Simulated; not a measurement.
**Br: a two-dimensional strain map**

The task, for Br: map the energy over biaxial and axial strain.

Method: DFT PBEsol, scalar-relativistic, plane waves, PAW.

1 further run of the same task is left out (set aside as unsound or not needed).

## (1) The structure to begin with

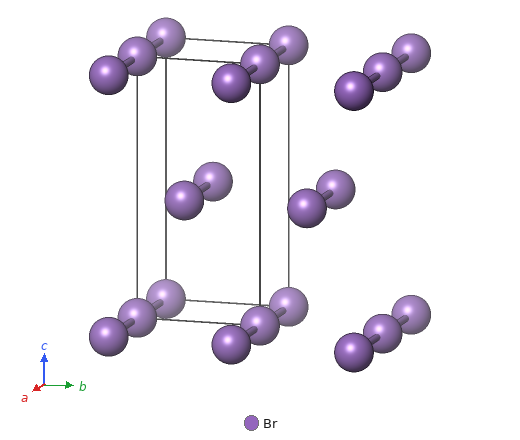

The starting structure, seen slightly off an axis (bromine purple). 2×2×1 cells are drawn. Atoms on the faces are drawn again on the opposite ones. The cell drawn here is the conventional one.

Structure file:

```
CELL_PARAMETERS angstrom
-1.28677 1.72000 3.57799
1.28677 -1.72000 3.57799
1.28677 1.72000 -3.57799
ATOMIC_POSITIONS crystal
Br 0.00000 0.00000 0.00000
```

Source of the structure: the Materials Project (structure only).

## (2) A first look at the start

input.yaml reads:

```yaml
crystal:
  lattice:
    - [-1.286768405, 1.7199972, 3.57799116]
    - [1.286768405, -1.7199972, 3.57799116]
    - [1.286768405, 1.7199972, -3.57799116]
  atoms:
    - { symbol: Br, position: [0.0, 0.0, 0.0] }
basis:
  ecutwfc: 420
kpoints:
  mp_grid: { grid: [8, 8, 8] }
hamiltonian:
  xc: pbesol
scf:
  occupations: { method: gaussian, width: 0.1 }
output:
  forces: true
  stress: true
  eigenvalues: true
```

Output, cut to the lines that bear on the results:

```text
Warning: RAYON_NUM_THREADS=1 ignored (pool sized by the plan → 1); use --threads N
[...]
Pseudopotentials: kind: paw
Pseudopotential: Br, paw, valence charge 7, recommended cutoff 420 eV (normal), Br.paw
Functional definition: PBEsol
[...]
Crystal: 1 atoms, lattice volume = 31.676 Å³
Basis set: ecut = 420 eV, 611 PW (Γ), exchange–correlation on 60×60×60 points (8 copies of the dense FFT grid, shifted against one another)
Bands: 8, of which v1, the nominal top of the filled ones, is band 4 counted from 1 (3 counted from 0)
Symmetry: 8 space group operations
Space group: Immm (ITA 71), of the structure as read, at distance tolerance 3.2e-5 Å
k-points: 95 of 512
[...]
SCF iter   1: F=—  HF=-2736.452593 eV  |F-HF|=—  |Δ(HF+E_count)|=         —  Δρ=4.59e-3  dr2=5.06e-3  ethr=1.77e-3  ⟨swp⟩=7.8  Hψ=6881  notcnv=0
[...]
SCF iter   6: F=-2736.451189 eV  HF=-2736.451189 eV  |F-HF|=1.36e-12  |Δ(HF+E_count)|=   4.11e-8  Δρ=2.65e-6  dr2=2.14e-9  ethr=1.43e-9  ⟨swp⟩=7.9  Hψ=4293  notcnv=0
[...]
SCF converged after 6 iterations
Free energy (F): -2736.451189 eV
[...]
E sigma→0 (E₀):  -2736.448783 eV
Entropy (-TS):   -0.004813 eV (-4.813 meV/atom)
Fermi energy:    2.111750 eV
[...]
--- Forces (eV/Å), atoms counted from 1 ---
  atom   1  Br     0.00000000    -0.00000000     0.00000000
[...]
--- Stress (GPa, compression-positive) ---
       -2.345322       0.000000       0.000000
        0.000000      -0.932253      -0.000000
        0.000000      -0.000000      -0.008238
  P = ⅓ Tr σ = -1.0953 GPa (-10.953 kbar)
--- Band table (eV; the first three rows and the last of 95) ---
  k-point 0: bands = ["-13.6497", "0.2686", "1.0048", "6.1122", "7.3808", "11.3639", "14.2061", "15.1486"]
[...]
```

Run time: 0.69 s. Hardware: 1 thread of an x86-64 CPU, shared host; peak memory 0.35 GiB.

The cell is taken as given, not relaxed at this level.

## (3) The reference: the undisturbed cell on the scan's mesh

Changes to input.yaml since step 2:

```diff
@@ -10,3 +10,3 @@
 kpoints:
-  mp_grid: { grid: [8, 8, 8] }
+  mp_grid: { grid: [22, 22, 22] }
 hamiltonian:
@@ -14,3 +14,3 @@
 scf:
-  occupations: { method: gaussian, width: 0.1 }
+  occupations: { method: gaussian, width: 0.15 }
 output:
```

Output, cut to the lines that bear on the results:

```text
Warning: RAYON_NUM_THREADS=1 ignored (pool sized by the plan → 1); use --threads N
[...]
Pseudopotentials: kind: paw
Pseudopotential: Br, paw, valence charge 7, recommended cutoff 420 eV (normal), Br.paw
Functional definition: PBEsol
[...]
Crystal: 1 atoms, lattice volume = 31.676 Å³
Basis set: ecut = 420 eV, 611 PW (Γ), exchange–correlation on 60×60×60 points (8 copies of the dense FFT grid, shifted against one another)
Bands: 8, of which v1, the nominal top of the filled ones, is band 4 counted from 1 (3 counted from 0)
Symmetry: 8 space group operations
Space group: Immm (ITA 71), of the structure as read, at distance tolerance 3.2e-5 Å
k-points: 1530 of 10648
[...]
SCF iter   1: F=—  HF=-2736.378129 eV  |F-HF|=—  |Δ(HF+E_count)|=         —  Δρ=2.37e-3  dr2=1.78e-3  ethr=1.77e-3  ⟨swp⟩=7.6  Hψ=109212  notcnv=0
[...]
SCF iter   6: F=-2736.378034 eV  HF=-2736.378034 eV  |F-HF|=1.26e-9  |Δ(HF+E_count)|=   7.77e-9  Δρ=3.40e-6  dr2=3.23e-9  ethr=1.20e-9  ⟨swp⟩=5.0  Hψ=62636  notcnv=0
[...]
SCF converged after 6 iterations
Free energy (F): -2736.378034 eV
[...]
E sigma→0 (E₀):  -2736.374123 eV
Entropy (-TS):   -0.007823 eV (-7.823 meV/atom)
Fermi energy:    2.192006 eV
[...]
--- Forces (eV/Å), atoms counted from 1 ---
  atom   1  Br     0.00000000     0.00000000    -0.00000000
[...]
--- Stress (GPa, compression-positive) ---
       -2.558394       0.000000       0.000000
        0.000000      -0.321590      -0.000000
        0.000000      -0.000000      -0.027625
  P = ⅓ Tr σ = -0.9692 GPa (-9.692 kbar)
--- Band table (eV; the first three rows and the last of 1530) ---
  k-point 0: bands = ["-13.6729", "0.2634", "1.0073", "6.0638", "7.3820", "11.3763", "14.2137", "15.1106"]
[...]
```

Run time: 8.6 s. Hardware: 1 thread of an x86-64 CPU, shared host; peak memory 0.75 GiB.

Reference values: F = -2736.3780 eV; pressure -0.97 GPa; largest force 0.000 eV/Å; gap on the mesh none (metal).

## (4) Setting up a two-dimensional strain map

The cell is strained by p along both x and y and by q along z, with fractional coordinates fixed.

## (5) Point p = -0.050, q = -0.050

Changes to input.yaml since step 3:

```diff
@@ -2,5 +2,5 @@
   lattice:
-    - [-1.286768405, 1.7199972, 3.57799116]
-    - [1.286768405, -1.7199972, 3.57799116]
-    - [1.286768405, 1.7199972, -3.57799116]
+    - [-1.2224299847, 1.63399734, 3.399091602]
+    - [1.2224299847, -1.63399734, 3.399091602]
+    - [1.2224299847, 1.63399734, -3.399091602]
   atoms:
```

Output, cut to the lines that bear on the results:

```text
Warning: RAYON_NUM_THREADS=1 ignored (pool sized by the plan → 1); use --threads N
[...]
Pseudopotentials: kind: paw
Pseudopotential: Br, paw, valence charge 7, recommended cutoff 420 eV (normal), Br.paw
Functional definition: PBEsol
[...]
Crystal: 1 atoms, lattice volume = 27.158 Å³
Basis set: ecut = 420 eV, 535 PW (Γ), exchange–correlation on 54×54×54 points (8 copies of the dense FFT grid, shifted against one another)
Bands: 8, of which v1, the nominal top of the filled ones, is band 4 counted from 1 (3 counted from 0)
Symmetry: 8 space group operations
Space group: Immm (ITA 71), of the structure as read, at distance tolerance 3.0e-5 Å
k-points: 1530 of 10648
[...]
SCF iter   1: F=—  HF=-2736.328099 eV  |F-HF|=—  |Δ(HF+E_count)|=         —  Δρ=3.92e-3  dr2=3.38e-3  ethr=1.77e-3  ⟨swp⟩=7.3  Hψ=109156  notcnv=0
[...]
SCF iter   6: F=-2736.327531 eV  HF=-2736.327531 eV  |F-HF|=2.09e-9  |Δ(HF+E_count)|=   4.59e-8  Δρ=4.93e-6  dr2=5.80e-9  ethr=1.43e-9  ⟨swp⟩=7.6  Hψ=69976  notcnv=0
[...]
SCF converged after 6 iterations
Free energy (F): -2736.327531 eV
[...]
E sigma→0 (E₀):  -2736.325697 eV
Entropy (-TS):   -0.003669 eV (-3.669 meV/atom)
Fermi energy:    4.103462 eV
[...]
--- Forces (eV/Å), atoms counted from 1 ---
  atom   1  Br     0.00000000     0.00000000     0.00000000
[...]
--- Stress (GPa, compression-positive) ---
       12.759781       0.000000       0.000000
        0.000000       3.181382       0.000000
        0.000000       0.000000       0.637351
  P = ⅓ Tr σ = 5.5262 GPa (55.262 kbar)
--- Band table (eV; the first three rows and the last of 1530) ---
  k-point 0: bands = ["-12.8798", "1.6408", "2.6242", "8.9076", "8.9628", "12.8840", "16.0413", "17.8421"]
[...]
```

Wall time 7.9 s (1 thread of an x86-64 CPU, shared host); peak memory 0.69 GiB.

## (6) Point p = -0.050, q = 0.000

Changes to input.yaml since step 5:

```diff
@@ -2,5 +2,5 @@
   lattice:
-    - [-1.2224299847, 1.63399734, 3.399091602]
-    - [1.2224299847, -1.63399734, 3.399091602]
-    - [1.2224299847, 1.63399734, -3.399091602]
+    - [-1.2224299847, 1.63399734, 3.57799116]
+    - [1.2224299847, -1.63399734, 3.57799116]
+    - [1.2224299847, 1.63399734, -3.57799116]
   atoms:
```

Output, cut to the lines that bear on the results:

```text
[...]
SCF converged after 6 iterations
Free energy (F): -2736.329867 eV
[...]
E sigma→0 (E₀):  -2736.327993 eV
Entropy (-TS):   -0.003749 eV (-3.749 meV/atom)
Fermi energy:    3.604188 eV
[...]
--- Forces (eV/Å), atoms counted from 1 ---
  atom   1  Br     0.00000000     0.00000000     0.00000000
[...]
--- Stress (GPa, compression-positive) ---
       12.143229       0.000000       0.000000
        0.000000       2.983963       0.000000
        0.000000       0.000000      -0.027514
  P = ⅓ Tr σ = 5.0332 GPa (50.332 kbar)
--- Band table (eV; the first three rows and the last of 1530) ---
  k-point 0: bands = ["-13.3347", "0.8452", "2.0668", "8.2027", "8.4280", "12.0528", "15.7793", "17.2299"]
[...]
```

It took 6.9 s on 1 thread of an x86-64 CPU, shared host; peak memory 0.71 GiB.

## (7) At p = -0.050, q = 0.050

Changes to input.yaml since step 6:

```diff
@@ -2,5 +2,5 @@
   lattice:
-    - [-1.2224299847, 1.63399734, 3.57799116]
-    - [1.2224299847, -1.63399734, 3.57799116]
-    - [1.2224299847, 1.63399734, -3.57799116]
+    - [-1.2224299847, 1.63399734, 3.756890718]
+    - [1.2224299847, -1.63399734, 3.756890718]
+    - [1.2224299847, 1.63399734, -3.756890718]
   atoms:
```

Output, cut to the lines that bear on the results:

```text
[...]
SCF converged after 6 iterations
Free energy (F): -2736.328208 eV
[...]
E sigma→0 (E₀):  -2736.326304 eV
Entropy (-TS):   -0.003808 eV (-3.808 meV/atom)
Fermi energy:    3.150891 eV
[...]
--- Forces (eV/Å), atoms counted from 1 ---
  atom   1  Br     0.00000000     0.00000000     0.00000000
[...]
--- Stress (GPa, compression-positive) ---
       11.594286       0.000000       0.000000
        0.000000       2.847771       0.000000
        0.000000       0.000000      -0.296521
  P = ⅓ Tr σ = 4.7152 GPa (47.152 kbar)
--- Band table (eV; the first three rows and the last of 1530) ---
  k-point 0: bands = ["-13.7563", "0.1558", "1.5743", "7.6053", "7.9524", "11.3532", "15.5410", "16.6925"]
[...]
```

Wall time 7.8 s (1 thread of an x86-64 CPU, shared host); peak memory 0.71 GiB.

## (8) p = 0.000, q = -0.050

Changes to input.yaml since step 7:

```diff
@@ -2,5 +2,5 @@
   lattice:
-    - [-1.2224299847, 1.63399734, 3.756890718]
-    - [1.2224299847, -1.63399734, 3.756890718]
-    - [1.2224299847, 1.63399734, -3.756890718]
+    - [-1.286768405, 1.7199972, 3.399091602]
+    - [1.286768405, -1.7199972, 3.399091602]
+    - [1.286768405, 1.7199972, -3.399091602]
   atoms:
```

Output, cut to the lines that bear on the results:

```text
Warning: RAYON_NUM_THREADS=1 ignored (pool sized by the plan → 1); use --threads N
[...]
Pseudopotentials: kind: paw
Pseudopotential: Br, paw, valence charge 7, recommended cutoff 420 eV (normal), Br.paw
Functional definition: PBEsol
[...]
Crystal: 1 atoms, lattice volume = 30.092 Å³
Basis set: ecut = 420 eV, 603 PW (Γ), exchange–correlation on 54×54×54 points (8 copies of the dense FFT grid, shifted against one another)
Bands: 8, of which v1, the nominal top of the filled ones, is band 4 counted from 1 (3 counted from 0)
Symmetry: 8 space group operations
Space group: Immm (ITA 71), of the structure as read, at distance tolerance 3.1e-5 Å
k-points: 1530 of 10648
[...]
SCF iter   1: F=—  HF=-2736.376482 eV  |F-HF|=—  |Δ(HF+E_count)|=         —  Δρ=2.71e-3  dr2=2.19e-3  ethr=1.77e-3  ⟨swp⟩=7.5  Hψ=108884  notcnv=0
[...]
SCF iter   6: F=-2736.376156 eV  HF=-2736.376156 eV  |F-HF|=5.88e-10  |Δ(HF+E_count)|=   9.79e-9  Δρ=2.77e-6  dr2=1.83e-9  ethr=1.15e-9  ⟨swp⟩=5.0  Hψ=63641  notcnv=0
the search or the solves at the SCF's close seem to have found levels that the self-consistency loop had missed (the run counts 1). By its estimate they hold under 1e-12 electrons; where the run keeps them, the occupations were computed again with them
[...]
SCF converged after 6 iterations
Free energy (F): -2736.376156 eV
[...]
E sigma→0 (E₀):  -2736.372347 eV
Entropy (-TS):   -0.007619 eV (-7.619 meV/atom)
Fermi energy:    2.647885 eV
[...]
--- Forces (eV/Å), atoms counted from 1 ---
  atom   1  Br     0.00000000    -0.00000000     0.00000000
[...]
--- Stress (GPa, compression-positive) ---
       -2.694652       0.000000       0.000000
        0.000000      -0.259437      -0.000000
        0.000000      -0.000000       0.470012
  P = ⅓ Tr σ = -0.8280 GPa (-8.280 kbar)
--- Band table (eV; the first three rows and the last of 1530) ---
  k-point 0: bands = ["-13.2606", "0.9839", "1.5202", "6.5511", "8.0165", "12.2210", "14.4497", "15.6642"]
[...]
```

It took 12 s on 1 thread of an x86-64 CPU, shared host; peak memory 0.72 GiB.

(Part 1 of 2 ends here.)
